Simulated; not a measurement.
# Formation energy of F_i in KF

An F interstitial, placed in a void with 8 neighbours (F_i) in KF (Fm3̄m), in a supercell of 54 atoms, by PBEsol. Formation energies are given with chemical potentials of the pure elements. For F this is the F-rich limit, where the defect costs the least; under K-rich conditions every energy is 5.43 eV higher. Each straight piece belongs to one charge state, whose charge is the slope; dots mark the transition levels.

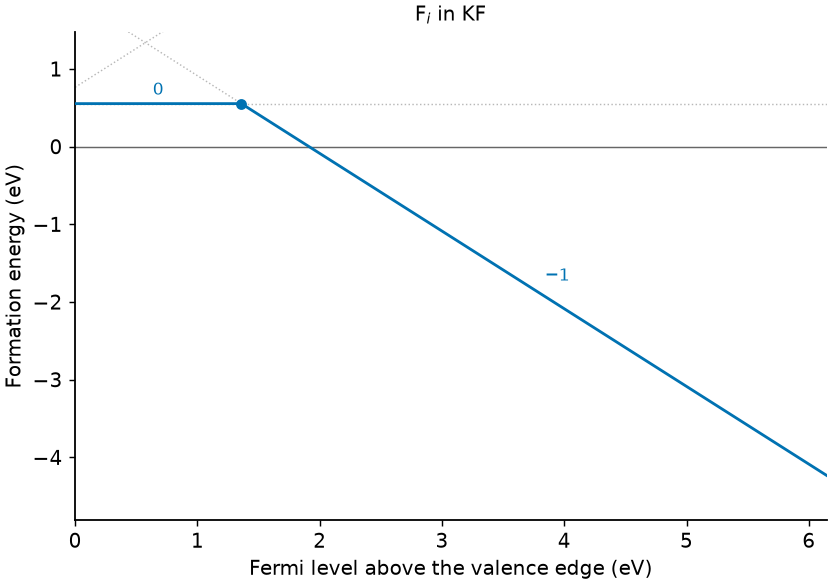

From the valence edge to the conduction edge the lowest charge state goes 0 → −1. The transition level is ε(0/−1) = 1.36 eV above the valence edge. The formation energy is negative above about 1.9 eV; the crystal would take up the defect until the Fermi level leaves that range.

```
charge state  formation energy at the valence edge (eV)  at the conduction edge (eV)
          +1                                       0.76                         6.91
           0                                       0.55                         0.55
          −1                                       1.91                        −4.23
```

Charge states from +1 to −1 were run. Only this site was run; in some charge states another one may be lower. The corrections for finite cell size reach 0.42 eV. PBEsol gives a gap of 6.15 eV, probably less than the measured one, and it can misplace deep levels by an eV or more.

Unless a measurement is named, the values are calculated.

Wall times in the study that this comes from, which may hold more runs than are used here, all on 4 threads of Arm Neoverse V1, shared host:

| run | level | formula | atoms | charge | k-mesh | cutoff | runs | wall time |
| --- | --- | --- | --- | --- | --- | --- | --- | --- |
| relaxation of atoms | PBEsol | K27F28 | 55 | -1 | 1×1×1 | 420 eV | 1 | 58 s |
| relaxation of atoms | PBEsol, spin-polarised | K27F28 | 55 | 0 | 1×1×1 | 420 eV | 1 | 5.7 min |
| relaxation of atoms | PBEsol | K27F28 | 55 | +1 | 1×1×1 | 420 eV | 1 | 5.2 min |
| relaxation of atoms | PBEsol, spin-polarised | K27F28 | 55 | +1 | 1×1×1 | 420 eV | 1 | 8.3 min |
| SCF | PBEsol | KF | 54 | 0 | 1×1×1 | 420 eV | 1 | 11 s |
| SCF and bands | PBEsol | KF | 2 | 0 | 9×9×9 | 420 eV | 2 | 0.88 to 0.93 s each |
| SCF, from a saved state | PBEsol | K27F28 | 55 | -1 | 2×2×2 | 420 eV | 1 | 84 s |
| SCF, from a saved state | PBEsol, spin-polarised | K27F28 | 55 | 0 | 2×2×2 | 420 eV | 3 | 3.7 to 6.8 min each |
| SCF and fields at the nuclei, from a saved state | PBEsol, spin-polarised | K27F28 | 55 | 0 | 2×2×2 | 420 eV | 1 | 2.9 min |
| SCF, from a saved state | PBEsol | K27F28 | 55 | +1 | 2×2×2 | 420 eV | 1 | 88 s |
| SCF and fields at the nuclei, from a saved state | PBEsol, spin-polarised | K27F28 | 55 | +1 | 2×2×2 | 420 eV | 1 | 4.2 min |
| SCF | PBEsol | KF | 54 | 0 | 2×2×2 | 420 eV | 1 | 20 s |
| place-levels (post-processing) | PBEsol | K27F28 | 55 | 0 | – | – | 1 | 0.57 s |

Each time is that of one step. Some steps read the files of earlier runs, which need not all be listed here.
